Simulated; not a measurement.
# Dopants and impurities in Li₆MgBr₈

Foreign atoms in Li₆MgBr₈ (Fm3̄m): Te on a Br site (Te_Br); H on a Br site (H_Br); Se on a Br site (Se_Br). All were run with PBEsol. Each line is the lowest formation energy of one defect, its slope the charge, its dots the transition levels. Chemical potentials are those of the pure elements.

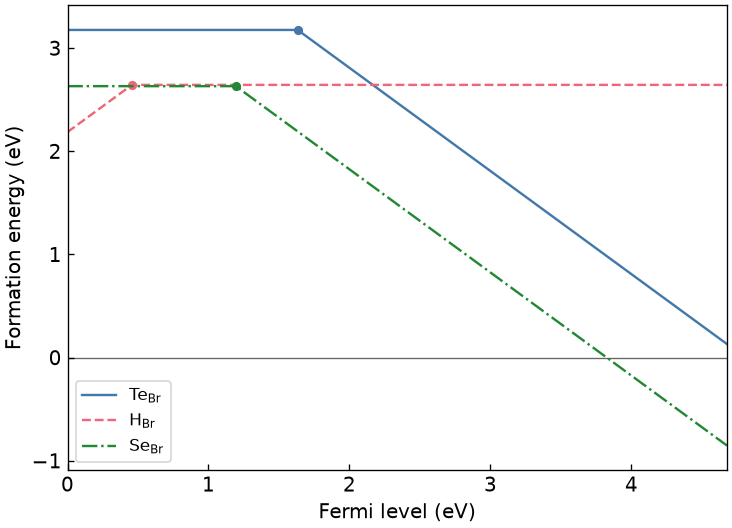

Se_Br and Te_Br are acceptors with their level in the gap; Se_Br has the shallowest, 1.19 eV above the valence edge. H_Br is a donor with its level in the gap, 4.22 eV below the conduction edge.

| defect | charge states | transition levels above the valence edge (eV) |
| --- | --- | --- |
| Te_Br | 0 to −1 | 0/−1 at 1.63 |
| H_Br | +1 to 0 | +1/0 at 0.46 |
| Se_Br | 0 to −1 | 0/−1 at 1.19 |

Charged states carry finite-size corrections of up to 0.14 eV. PBEsol gives a gap of 4.68 eV, probably less than the measured one, and it can misplace deep levels by an eV or more. Whether Li₆MgBr₈ takes this structure at room conditions isn't tested here. Compounds of the foreign elements can set lower chemical potentials, which raises each defect's energy by an amount of its own and leaves its levels alone; so compare slopes and levels rather than heights.

Unless a measurement is named, the values are calculated.

Wall times in the study that this comes from, which may hold more runs than are used here, on shared hosts:

| run | level | formula | atoms | charge | k-mesh | cutoff | hardware | runs | wall time |
| --- | --- | --- | --- | --- | --- | --- | --- | --- | --- |
| relaxation of atoms | PBEsol | Li24Mg4TeBr31; Li6MgBr8; Li24Mg4SeBr31 | 60 | -1 to 0 | 1×1×1 | 420 eV | 4 threads of Arm Neoverse V2 | 4 | 13 to 55 s each |
| relaxation of atoms | PBEsol, spin-polarised | Li24Mg4TeBr31; Li24Mg4SeBr31 | 60 | 0 | 1×1×1 | 420 eV | 4 threads of Arm Neoverse V2 | 2 | 2.9 to 5.3 min each |
| SCF and bands | PBEsol | Li6MgBr8 | 15 | 0 | 5×5×5 | 420 eV | 4 threads of Arm Neoverse V2 | 4 | 17 to 20 s each |
| SCF, from a saved state | PBEsol | Li24Mg4TeBr31; Li24Mg4SeBr31 | 60 | -1 | 2×2×2 | 420 eV | 4 threads of Arm Neoverse V2 | 2 | 99 s to 1.8 min each |
| SCF, from a saved state | PBEsol, spin-polarised | Li24Mg4TeBr31; Li24Mg4SeBr31 | 60 | 0 | 2×2×2 | 420 eV | 4 threads of Arm Neoverse V2 | 2 | 3.5 to 4.4 min each |
| SCF and fields at the nuclei, from a saved state | PBEsol, spin-polarised | Li24Mg4TeBr31; Li24Mg4SeBr31 | 60 | 0 | 2×2×2 | 420 eV | 4 threads of Arm Neoverse V2 | 2 | 3.5 to 4.5 min each |
| SCF | PBEsol | Li6MgBr8 | 60 | 0 | 2×2×2 | 420 eV | 4 threads of Arm Neoverse V2 | 2 | 12 to 15 s each |
| place-levels (post-processing) | PBEsol | Li24Mg4TeBr31; Li24Mg4SeBr31 | 60 | 0 | – | – | 4 threads of Arm Neoverse V2 | 2 | 0.19 to 0.27 s each |
| relaxation of atoms | PBEsol, spin-polarised | Li24Mg4HBr31 | 60 | -1 to +1 | 1×1×1 | 420 eV | 4 threads of Arm Neoverse V1 | 2 | 4.7 to 7.9 min each |
| relaxation of atoms | PBEsol | Li24Mg4HBr31; Li6MgBr8 | 60 | 0 | 1×1×1 | 420 eV | 4 threads of Arm Neoverse V1 | 2 | 16 s to 2.2 min each |
| SCF and bands | PBEsol | Li6MgBr8 | 15 | 0 | 5×5×5 | 420 eV | 4 threads of Arm Neoverse V1 | 2 | 19 s each |
| SCF and fields at the nuclei, from a saved state | PBEsol, spin-polarised | Li24Mg4HBr31 | 60 | -1 to +1 | 2×2×2 | 420 eV | 4 threads of Arm Neoverse V1 | 2 | 3.1 to 4.2 min each |
| SCF, from a saved state | PBEsol | Li24Mg4HBr31 | 60 | 0 | 2×2×2 | 420 eV | 4 threads of Arm Neoverse V1 | 3 | 82 to 99 s each |
| SCF | PBEsol | Li6MgBr8 | 60 | 0 | 2×2×2 | 420 eV | 4 threads of Arm Neoverse V1 | 1 | 14 s |
| place-levels (post-processing) | PBEsol | Li24Mg4HBr31 | 60 | 0 | – | – | 4 threads of Arm Neoverse V1 | 1 | 0.4 s |

Each time is that of one step. Some steps read the files of earlier runs, which need not all be listed here.
